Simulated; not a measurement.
**V_O (site 1) (0) in a 80-atom cell of CaAl2SiO6 (C2)**

Wanted: the geometry of V_O (site 1) at charge 0 in CaAl2SiO6 (C2), and the states that it brings. We take a cell of 80 host atoms with 1 O taken out.

Program: an electronic-structure code. Level of theory: plane-wave PAW DFT, PBEsol; relaxation and single points of a defect supercell. Results are calculated unless marked as measured.

## (1) The starting structure

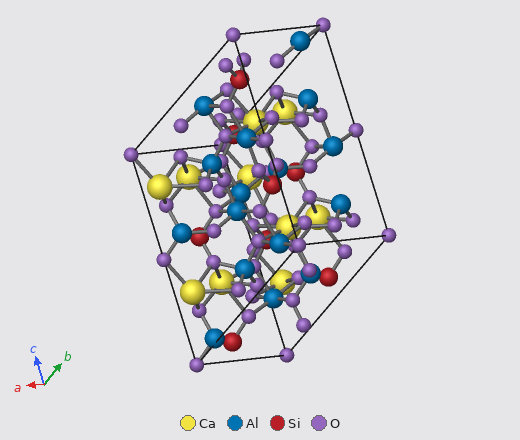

The starting structure, seen slightly off an axis (calcium yellow, aluminium blue, silicon red, oxygen purple). Bonds to atoms that aren't drawn are left out. Some periodic images of atoms are drawn too.

The cell holds 79 atoms: 8 Ca, 16 Al, 8 Si and 47 O. Its edges and angles: a = 10.110 Å, b = 9.623 Å, c = 12.923 Å, α = 50.7°, β = 62.5°, γ = 81.8°. It derives from CaAl2SiO6 (space group C2). Nearest the centre at fractional (0.342, 0.521, 0.574): Al10 at 1.76 Å, Al22 at 1.89 Å, Al20 at 1.98 Å, Ca1 at 2.37 Å, O57 at 2.51 Å, O46 at 2.63 Å, O61 at 2.70 Å, O51 at 2.72 Å.

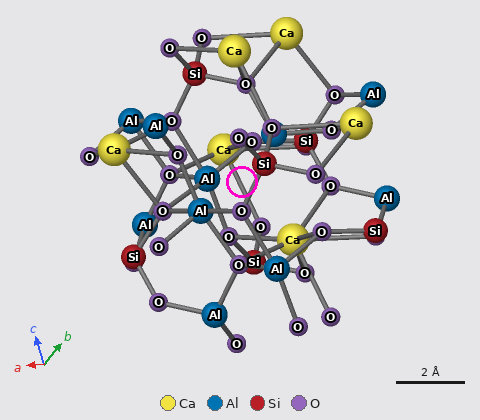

The atoms within 5 Å of the centre. A ring marks the centre wherever it is empty.

Screening for the image-charge correction: ε∞ = principal values (3.15, 3.19, 3.29), ε0 = (9.52, 8.94, 9.96), from a response run on this crystal (DFPT, PBEsol) at that run's own cell.

The cell's shortest repeat is 9.6 Å.

## (2) Relaxation, PBEsol

Each atom starts 0.05 Å or so off its site in a random direction. Forces are taken at one point at (¼, ¼, ¼).

The input, q0.relax/input.yaml:

```yaml
crystal:
  lattice:
    - [-1.45684104, 8.62266297, 5.07281174]
    - [8.16835368, 0.0, 5.08653488]
    - [9.62519472, 8.62266297, 0.01372314]
  atoms:
    - { symbol: Ca, position: [0.34408007, 0.65591993, 0.34408007] }
    - { symbol: Ca, position: [0.34408007, 0.65591993, 0.84408007] }
    - { symbol: Ca, position: [0.84408007, 0.15591993, 0.34408007] }
    - { symbol: Ca, position: [0.84408007, 0.15591993, 0.84408007] }
    - { symbol: Ca, position: [0.40596147, 0.09403853, 0.40596147] }
    - { symbol: Ca, position: [0.40596147, 0.09403853, 0.90596147] }
    - { symbol: Ca, position: [0.90596147, 0.59403853, 0.40596147] }
    - { symbol: Ca, position: [0.90596147, 0.59403853, 0.90596147] }
    - { symbol: Al, position: [0.28875168, 0.67362881, 0.11146309] }
    - { symbol: Al, position: [0.28875168, 0.67362881, 0.61146309] }
    - { symbol: Al, position: [0.78875168, 0.17362881, 0.11146309] }
    - { symbol: Al, position: [0.78875168, 0.17362881, 0.61146309] }
    - { symbol: Al, position: [0.11146309, 0.92615642, 0.28875168] }
    - { symbol: Al, position: [0.11146309, 0.92615642, 0.78875168] }
    - { symbol: Al, position: [0.61146309, 0.42615642, 0.28875168] }
    - { symbol: Al, position: [0.61146309, 0.42615642, 0.78875168] }
    - { symbol: Al, position: [0.04438819, 0.95561181, 0.04438819] }
    - { symbol: Al, position: [0.04438819, 0.95561181, 0.54438819] }
    - { symbol: Al, position: [0.54438819, 0.45561181, 0.04438819] }
    - { symbol: Al, position: [0.54438819, 0.45561181, 0.54438819] }
    - { symbol: Al, position: [0.20509845, 0.29490155, 0.20509845] }
    - { symbol: Al, position: [0.20509845, 0.29490155, 0.70509845] }
    - { symbol: Al, position: [0.70509845, 0.79490155, 0.20509845] }
    - { symbol: Al, position: [0.70509845, 0.79490155, 0.70509845] }
    - { symbol: Si, position: [0.45995899, 0.07301229, 0.13629633] }
    - { symbol: Si, position: [0.45995899, 0.07301229, 0.63629633] }
    - { symbol: Si, position: [0.95995899, 0.57301229, 0.13629633] }
    - { symbol: Si, position: [0.95995899, 0.57301229, 0.63629633] }
    - { symbol: Si, position: [0.13629633, 0.33073239, 0.45995899] }
    - { symbol: Si, position: [0.13629633, 0.33073239, 0.95995899] }
    - { symbol: Si, position: [0.63629633, 0.83073239, 0.45995899] }
    - { symbol: Si, position: [0.63629633, 0.83073239, 0.95995899] }
    - { symbol: O, position: [0.34225747, 0.52111072, 0.074225] }
    - { symbol: O, position: [0.34225747, 0.52111072, 0.574225] }
    - { symbol: O, position: [0.84225747, 0.02111072, 0.074225] }
    - { symbol: O, position: [0.84225747, 0.02111072, 0.574225] }
    - { symbol: O, position: [0.21563024, 0.85939904, 0.01263159] }
    - { symbol: O, position: [0.21563024, 0.85939904, 0.51263159] }
    - { symbol: O, position: [0.71563024, 0.35939904, 0.01263159] }
    - { symbol: O, position: [0.71563024, 0.35939904, 0.51263159] }
    - { symbol: O, position: [0.17532532, 0.54854962, 0.30954356] }
    - { symbol: O, position: [0.17532532, 0.54854962, 0.80954356] }
    - { symbol: O, position: [0.67532532, 0.04854962, 0.30954356] }
    - { symbol: O, position: [0.67532532, 0.04854962, 0.80954356] }
    - { symbol: O, position: [0.074225, 0.06240681, 0.34225747] }
    - { symbol: O, position: [0.074225, 0.06240681, 0.84225747] }
    - { symbol: O, position: [0.574225, 0.56240681, 0.34225747] }
    - { symbol: O, position: [0.574225, 0.56240681, 0.84225747] }
    - { symbol: O, position: [0.01263159, 0.91233913, 0.21563024] }
    - { symbol: O, position: [0.01263159, 0.91233913, 0.71563024] }
    - { symbol: O, position: [0.51263159, 0.41233913, 0.21563024] }
    - { symbol: O, position: [0.51263159, 0.41233913, 0.71563024] }
    - { symbol: O, position: [0.30954356, 0.9665815, 0.17532532] }
    - { symbol: O, position: [0.30954356, 0.9665815, 0.67532532] }
    - { symbol: O, position: [0.80954356, 0.4665815, 0.17532532] }
    - { symbol: O, position: [0.80954356, 0.4665815, 0.67532532] }
    - { symbol: O, position: [0.40626962, 0.211244, 0.17608095] }
    - { symbol: O, position: [0.40626962, 0.211244, 0.67608095] }
    - { symbol: O, position: [0.90626962, 0.711244, 0.17608095] }
    - { symbol: O, position: [0.90626962, 0.711244, 0.67608095] }
    - { symbol: O, position: [0.03524197, 0.40859294, 0.23051285] }
    - { symbol: O, position: [0.03524197, 0.40859294, 0.73051285] }
    - { symbol: O, position: [0.53524197, 0.90859294, 0.23051285] }
    - { symbol: O, position: [0.53524197, 0.90859294, 0.73051285] }
    - { symbol: O, position: [0.07278592, 0.69155095, 0.45349775] }
    - { symbol: O, position: [0.07278592, 0.69155095, 0.95349775] }
    - { symbol: O, position: [0.57278592, 0.19155095, 0.45349775] }
    - { symbol: O, position: [0.57278592, 0.19155095, 0.95349775] }
    - { symbol: O, position: [0.17608095, 0.20640544, 0.40626962] }
    - { symbol: O, position: [0.17608095, 0.20640544, 0.90626962] }
    - { symbol: O, position: [0.67608095, 0.70640544, 0.40626962] }
    - { symbol: O, position: [0.67608095, 0.70640544, 0.90626962] }
    - { symbol: O, position: [0.23051285, 0.32565224, 0.03524197] }
    - { symbol: O, position: [0.23051285, 0.32565224, 0.53524197] }
    - { symbol: O, position: [0.73051285, 0.82565224, 0.03524197] }
    - { symbol: O, position: [0.73051285, 0.82565224, 0.53524197] }
    - { symbol: O, position: [0.45349775, 0.78216538, 0.07278592] }
    - { symbol: O, position: [0.45349775, 0.78216538, 0.57278592] }
    - { symbol: O, position: [0.95349775, 0.28216538, 0.07278592] }
    - { symbol: O, position: [0.95349775, 0.28216538, 0.57278592] }
  supercell: [1, 1, 1]
  defects: [{ vacancy: 33 }]
basis:
  ecutwfc: 420
  xc_grid: 2
hamiltonian:
  xc: pbesol
  pseudopotentials: { kind: paw, paw: { folder: soft_1 }, xc_functional: pbe }
kpoints:
  mp_grid: { grid: [1, 1, 1], shift: [0.25, 0.25, 0.25] }
scf:
  occupations: { method: fixed }
  max_iter: 80
output:
  forces: true
  charged_corrections:
    epsilon: [[3.17, 0.0, 0.05], [0.0, 3.19, 0.0], [0.05, 0.0, 3.27]]
    static_epsilon: [9.52, 8.94, 9.96]
relax:
  f_tol: 0.02
  max_steps: 80
  random_displacement: { amplitude: 0.05, seed: 7706 }
checkpoint:
  write: "../q0.relax.run"
  compress: false
  write_wavefunctions: true
  write_every: 100000
```

Launch:

```sh
$ dft run input.yaml --threads 4 --pin off --max-ram 7536MiB --backend cpu --events-out ev --progress --plain --runs-dir out
```

Numbers of over 12 decimals in the logs are rounded to 6 here.

The program printed:

```text
[... repeated set-up lines and file paths are left out, and long positions are rounded to six places ...]
Engine: dft, aarch64-unknown-linux-gnu
Pseudopotentials: kind: paw
Pseudopotential: Ca, paw, valence charge 10, recommended cutoff 420 eV (normal), soft_1/Ca.paw
Pseudopotential: Al, paw, valence charge 3, recommended cutoff 420 eV (normal), soft_1/Al.paw
Pseudopotential: Si, paw, valence charge 4, recommended cutoff 420 eV (normal), soft_1/Si.paw
Pseudopotential: O, paw, valence charge 6, recommended cutoff 420 eV (normal), soft_1/O.paw
Functional definition: PBEsol
  exchange = pbesol_x
  correlation = pbesol_c
Crystal: 79 atoms, lattice volume = 842.379 Å³
Basis set: ecut = 420 eV, 16435 PW (Γ), exchange–correlation on 144×144×180 points (8 copies of the dense FFT grid, shifted against one another)
Bands: 300, of which v1, the nominal top of the filled ones, is band 221 counted from 1 (220 counted from 0)
Symmetry: 1 space group operations
k-points: 1
Non-local potential: Ca, projectors of the file, l = 0: 3, l = 1: 2, l = 2: 2
Non-local potential: Al, projectors of the file, l = 0: 2, l = 1: 2, l = 2: 1
Non-local potential: Si, projectors of the file, l = 0: 2, l = 1: 2, l = 2: 1
Non-local potential: O, projectors of the file, l = 0: 2, l = 1: 2, l = 2: 1
PAW form: soft (Blöchl's): semilocal exchange-correlation on the pseudo side does not see the compensation charge
PAW frozen core: Ca, regenerated for the run's functional, and the local potential with it (the file was generated under x = pbe(κ = 0.804, μ = 0.219515), c = pbe(β = 0.066725))
PAW frozen core: Al, regenerated for the run's functional, and the local potential with it (the file was generated under x = pbe(κ = 0.804, μ = 0.219515), c = pbe(β = 0.066725))
PAW frozen core: Si, regenerated for the run's functional, and the local potential with it (the file was generated under x = pbe(κ = 0.804, μ = 0.219515), c = pbe(β = 0.066725))
PAW frozen core: O, regenerated for the run's functional, and the local potential with it (the file was generated under x = pbe(κ = 0.804, μ = 0.219515), c = pbe(β = 0.066725))
PAW one-centre angular grid: Ca, 110 points (default); XC on 64 Gauss nodes
PAW one-centre angular grid: Al, 110 points (default); XC on 64 Gauss nodes
PAW one-centre angular grid: Si, 110 points (default); XC on 64 Gauss nodes
PAW one-centre angular grid: O, 110 points (default); XC on 64 Gauss nodes
Initial density: superposition of atomic densities (chi_scale 0.1, normalization cell, long waves kept (reshape's long-wave potential 0.24 eV rms))
Initial wavefunctions: pseudopotential atomic-orbital guess
Functional: x = pbesol(κ = 0.804, μ = 0.123457), c = pbesol(β = 0.046)
SCF iter   1: F=—  HF=-54227.829301 eV  |F-HF|=—  |Δ(HF+E_count)|=         —  Δρ=9.13e-2  dr2=1.06e2  ethr=3.10e-3  ⟨swp⟩=9.0  Hψ=980  notcnv=0  defer=77
preconditioner: auto → Resta (q_TF=auto, 2.450 Å⁻¹)  ε∞=3.4  [insulator: Δε(μ)=1.661 eV  Ē_g=16.976 eV  n_scr=194 (ndim 8)  ℏωp=26.4 eV  f_vac=0.000  ε∞_Penn≈3.4]
SCF iter   2: F=—  HF=-54197.694112 eV  |F-HF|=—  |Δ(HF+E_count)|=    3.01e1  Δρ=4.01e-2  dr2=1.82e1  ethr=3.10e-3  ⟨swp⟩=6.0  Hψ=563  notcnv=0  defer=75
SCF iter   3: F=—  HF=-54192.333648 eV  |F-HF|=—  |Δ(HF+E_count)|=    5.36e0  Δρ=1.43e-2  dr2=1.97e0  ethr=3.10e-3  ⟨swp⟩=4.0  Hψ=556  notcnv=0  defer=77
SCF iter   4: F=—  HF=-54191.968851 eV  |F-HF|=—  |Δ(HF+E_count)|=   3.65e-1  Δρ=5.53e-3  dr2=1.74e-1  ethr=4.46e-4  ⟨swp⟩=4.0  Hψ=471  notcnv=0  defer=77
SCF iter   5: F=—  HF=-54191.965075 eV  |F-HF|=—  |Δ(HF+E_count)|=   3.78e-3  Δρ=1.97e-3  dr2=2.64e-2  ethr=3.94e-5  ⟨swp⟩=4.0  Hψ=386  notcnv=0  defer=77
SCF iter   6: F=—  HF=-54191.964401 eV  |F-HF|=—  |Δ(HF+E_count)|=   6.74e-4  Δρ=6.28e-4  dr2=2.84e-3  ethr=5.98e-6  ⟨swp⟩=3.0  Hψ=388  notcnv=0  defer=77
SCF iter   7: F=—  HF=-54191.965318 eV  |F-HF|=—  |Δ(HF+E_count)|=   9.16e-4  Δρ=1.92e-4  dr2=2.87e-4  ethr=6.42e-7  ⟨swp⟩=2.0  Hψ=445  notcnv=0  defer=77
SCF iter   8: F=—  HF=-54191.965408 eV  |F-HF|=—  |Δ(HF+E_count)|=   9.01e-5  Δρ=8.43e-5  dr2=4.71e-5  ethr=6.50e-8  ⟨swp⟩=2.0  Hψ=381  notcnv=0  defer=77
SCF iter   9: F=-54191.965405 eV  HF=-54191.965407 eV  |F-HF|=2.56e-6  |Δ(HF+E_count)|=   3.88e-7  Δρ=3.21e-5  dr2=6.81e-6  ethr=2.26e-9  ⟨swp⟩=5.0  Hψ=895  notcnv=0
SCF 1 converged in 9 iterations: F = -54191.965405 eV  dr2 = 6.81e-6
  greatest PAW one-centre occupation: 0.995 electrons in one spin orbital (limit 2), on the Ca atom at site 3 (counted from 0), in its partial waves of l = 0
relax step   1: F+E_penalty+E_count = -54191.96540485 eV  Δ(F+E_penalty+E_count) = +0.000e0 eV  max|allowed force component| = 3.055e0 eV/Å  Δτ_max = 0.0000 Å  (9 SCF iters, dr2 threshold 1.00e-5 eV, accepted)
[... the SCF cycles and remarks between the steps are left out from here to the last step ...]
relax step   2: F+E_penalty+E_count = -54193.50441921 eV  Δ(F+E_penalty+E_count) = -1.539e0 eV  max|allowed force component| = 1.790e0 eV/Å  Δτ_max = 0.1777 Å  (6 SCF iters, dr2 threshold 1.00e-4 eV, accepted)
relax step   3: F+E_penalty+E_count = -54194.32489807 eV  Δ(F+E_penalty+E_count) = -8.205e-1 eV  max|allowed force component| = 3.326e-1 eV/Å  Δτ_max = 0.0896 Å  (6 SCF iters, dr2 threshold 1.00e-4 eV, accepted)
relax step   4: F+E_penalty+E_count = -54194.34557202 eV  Δ(F+E_penalty+E_count) = -2.067e-2 eV  max|allowed force component| = 2.969e-1 eV/Å  Δτ_max = 0.0404 Å  (6 SCF iters, dr2 threshold 6.91e-6 eV, accepted)
relax step   5: F+E_penalty+E_count = -54194.37198248 eV  Δ(F+E_penalty+E_count) = -2.641e-2 eV  max|allowed force component| = 5.125e-2 eV/Å  Δτ_max = 0.0217 Å  (5 SCF iters, dr2 threshold 5.51e-6 eV, accepted)
relax step   6: F+E_penalty+E_count = -54194.37312614 eV  Δ(F+E_penalty+E_count) = -1.144e-3 eV  max|allowed force component| = 2.950e-2 eV/Å  Δτ_max = 0.0046 Å  (6 SCF iters, accepted)
SCF iter   1: F=—  HF=-54194.373585 eV  |F-HF|=—  |Δ(HF+E_count)|=         —  Δρ=1.66e-4  dr2=2.28e-4  ethr=8.64e-7  ⟨swp⟩=5.0  Hψ=561  notcnv=0  defer=77
SCF iter   2: F=—  HF=-54194.373521 eV  |F-HF|=—  |Δ(HF+E_count)|=   6.44e-5  Δρ=8.61e-5  dr2=5.82e-5  ethr=5.15e-8  ⟨swp⟩=2.0  Hψ=309  notcnv=0  defer=77
SCF iter   3: F=—  HF=-54194.373558 eV  |F-HF|=—  |Δ(HF+E_count)|=   3.73e-5  Δρ=2.81e-5  dr2=5.22e-6  ethr=1.32e-8  ⟨swp⟩=2.0  Hψ=443  notcnv=0  defer=70
SCF iter   4: F=—  HF=-54194.373557 eV  |F-HF|=—  |Δ(HF+E_count)|=   9.68e-7  Δρ=9.11e-6  dr2=5.36e-7  ethr=1.18e-9  ⟨swp⟩=2.0  Hψ=409  notcnv=0  defer=70
SCF iter   5: F=-54194.373557 eV  HF=-54194.373557 eV  |F-HF|=3.60e-9  |Δ(HF+E_count)|=   4.43e-8  Δρ=2.38e-6  dr2=4.12e-8  ethr=2.26e-11  ⟨swp⟩=4.0  Hψ=888  notcnv=0
SCF 7 converged in 5 iterations: F = -54194.373557 eV  dr2 = 4.12e-8
relax step   7: F+E_penalty+E_count = -54194.37355692 eV  Δ(F+E_penalty+E_count) = -4.308e-4 eV  max|allowed force component| = 1.505e-2 eV/Å  Δτ_max = 0.0028 Å  (5 SCF iters, accepted)
NSCF: frozen V_eff on 1 k-points
the band table was solved once a step of the walk had ended and its energy, with any forces and stress, was formed, with the checks that follow a solve (1452 applications of the Hamiltonian). They found nothing against the state; [...]
SCF converged after 5 iterations
Free energy (F): -54194.373557 eV
Harris-Foulkes:  -54194.373557 eV  (|F-HF|=3.60e-9)
Internal energy: -54194.373557 eV  (E = F + TS)
E sigma→0 (E₀):  -54194.373557 eV
Fermi energy:    8.347037 eV
--- Per-component energies (eV) ---
  E_band       = -1089.109443
  E_kinetic    = 10841.810447
  E_local      = -22256.814229  (includes V_loc(G=0)·N_el)
  E_nonlocal   = 3535.277316
  E_hartree    = 7984.816555
  E_xc         = -5443.124546
  E_vxc        = -6462.125773  (∫ρ·V_xc dr)
  E_paw        = -25444.307210  (= ΣΔE_a)
  E_vpaw       = -2716.923810  (= ΣTr[D̂ρ^β])
  E_aug_tail   = 0.037417  (compensation charges beyond the density's cutoff)
  E_ewald      = -23415.236905
  E_core_change = 3.167598  (= ΣΔE_core)
  E_smearing   = -0.000000  (= −TS)
  E_closure    = -0.000000  (closes the sum)
  Σ components = -54194.373557   (vs F -54194.373557, Δ=0.00e0)
--- Forces (eV/Å), atoms counted from 1 ---
  atom   1  Ca     0.00188805     0.00055240     0.00218601
  atom   2  Ca    -0.00277917     0.00008428     0.00001951
  [... 7 atoms left out ...]
  atom  10  Al     0.00717872    -0.00047265     0.00160433
  [... 9 atoms left out ...]
  atom  20  Al    -0.00181260     0.00311077     0.00397322
  [... 1 atom left out ...]
  atom  22  Al     0.01504578    -0.00311289    -0.00022004
  [... 23 atoms left out ...]
  atom  46  O     -0.00102019    -0.00147133    -0.00711138
  [... 4 atoms left out ...]
  atom  51  O     -0.00235826    -0.00483537    -0.00406490
  [... 5 atoms left out ...]
  atom  57  O     -0.00737519     0.01066607     0.00313705
  [... 3 atoms left out ...]
  atom  61  O     -0.00337900     0.00177628    -0.00766557
  [... 11 atoms left out ...]
  atom  73  O      0.00067505     0.00193225     0.00386543
  [... 3 atoms left out ...]
  atom  77  O     -0.00180266     0.00277875    -0.00931050
  [... 2 atoms left out ...]
  max |Σ_I F_I| component: 5.61e-5 eV/Å
--- Band table (eV) ---
  k-point 0: bands = ["-31.1163", "-31.0725", "-31.0634", "-31.0479", [... 292 left out ...] "16.8134", "16.8528", "16.9449", "16.9982"]
--- Relaxed structure (7 steps of the walk, 7 accepted, 0 SCFs on fresh bases) ---
  F+E_penalty+E_count = -54194.37355692 eV   max|allowed force component| = 1.505e-2 eV/Å
  atoms:
    - { symbol: Ca, position: [0.343040, 0.659180, 0.342526] }
    - { symbol: Ca, position: [0.343453, 0.657678, 0.840029] }
    [... 7 atoms left out ...]
    - { symbol: Al, position: [0.291822, 0.657965, 0.606618] }
    [... 9 atoms left out ...]
    - { symbol: Al, position: [0.553765, 0.453825, 0.542743] }
    [... 1 atom left out ...]
    - { symbol: Al, position: [0.202374, 0.298962, 0.705779] }
    [... 23 atoms left out ...]
    - { symbol: O, position: [0.569792, 0.560707, 0.347920] }
    [... 4 atoms left out ...]
    - { symbol: O, position: [0.511900, 0.413318, 0.714294] }
    [... 5 atoms left out ...]
    - { symbol: O, position: [0.407681, 0.219788, 0.671941] }
    [... 3 atoms left out ...]
    - { symbol: O, position: [0.028597, 0.405669, 0.734934] }
    [... 11 atoms left out ...]
    - { symbol: O, position: [0.232829, 0.333201, 0.533078] }
    [... 3 atoms left out ...]
    - { symbol: O, position: [0.451893, 0.778544, 0.572722] }
    [... 2 atoms left out ...]
```

Run time: 2.3 min. Hardware: 4 threads of Arm Neoverse N1, shared host; peak memory 1.7 GiB; 8.8 min of CPU time.

Relaxation path:

```
step  energy less that of the first step (eV)  largest force component (eV/Å)
   1                                   0.0000                          3.0546
   2                                  -1.5390                          1.7901
   3                                  -2.3595                          0.3326
   4                                  -2.3802                          0.2969
   5                                  -2.4066                          0.0512
   6                                  -2.4077                          0.0295
   7                                  -2.4082                          0.0150
```

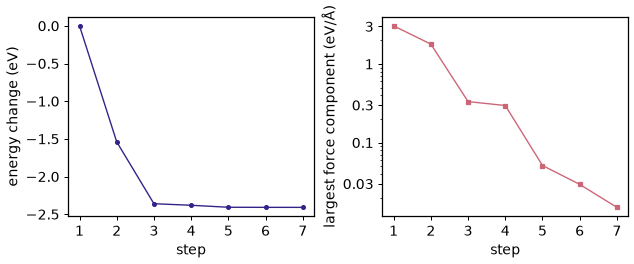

Energy and largest force along the relaxation.

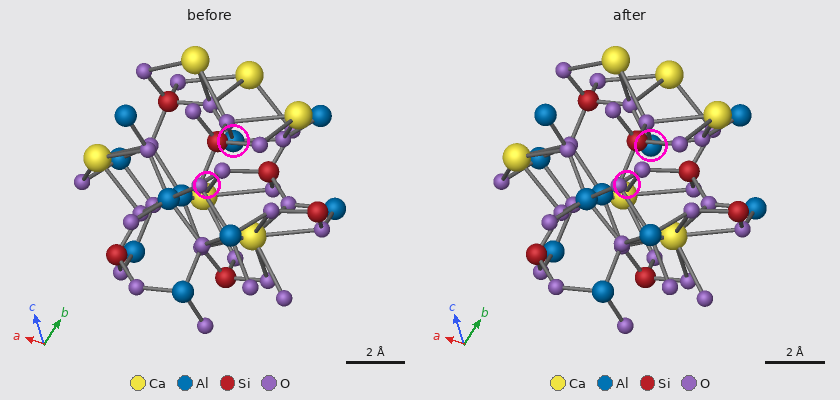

Before and after: the atoms that start within 5 Å of the centre. Al10, which moves most, is ringed if it is among them. A ring with no atom in it marks the empty centre.

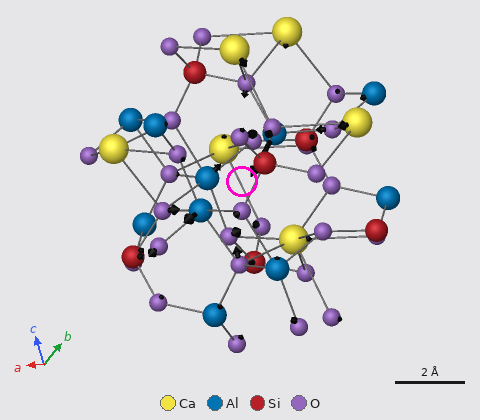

Displacements in the relaxation from the typed sites near the centre, exaggerated, the mean shift taken out; the longest in the cell stands for 0.19 Å. A ring marks the centre wherever it is empty.

The atoms that moved most (Å, from the sites as typed, ahead of the random displacement, the mean shift of all atoms taken out):

```
atom      dx      dy      dz  length
Al10  -0.182  -0.014  -0.064   0.194
Al20  -0.047   0.068   0.039   0.092
 O73   0.034   0.003   0.050   0.061
 O57   0.025  -0.022   0.051   0.061
 O61   0.025  -0.018  -0.048   0.057
 O46   0.044   0.012  -0.031   0.055
 O39  -0.033   0.037   0.024   0.055
 Ca5  -0.026   0.014  -0.044   0.053
```

The largest force component ends at 0.0150 eV/Å, within the tolerance of 0.02 eV/Å. The energy fell by 2.41 eV, counted from the randomly displaced start.

The atoms nearest to the centre after the run:

```
atom  distance (Å)
Al10         1.574
Al22         1.871
Al20         2.071
 Ca1         2.383
 O57         2.455
 O46         2.571
 O73         2.666
 O51         2.698
 O61         2.757
```

(Part 1 of 2 ends here.)

[Logs are printed without paths, hosts, clocks, repeated set-up lines and the standing remarks that a program may print on its own settings, such as how far it seeks lower states.]

[Hosts, paths, dates, database ids (printed as entryN), source tags and the programs' standing remarks are cut or masked in the printed files.]

[A defect's name tells the site on which it was built; relaxed atoms can leave that site.]

[For some hosts the program warned that the k-mesh of the response run may be too coarse for force constants and the static dielectric constant; such warnings are not shown here.]
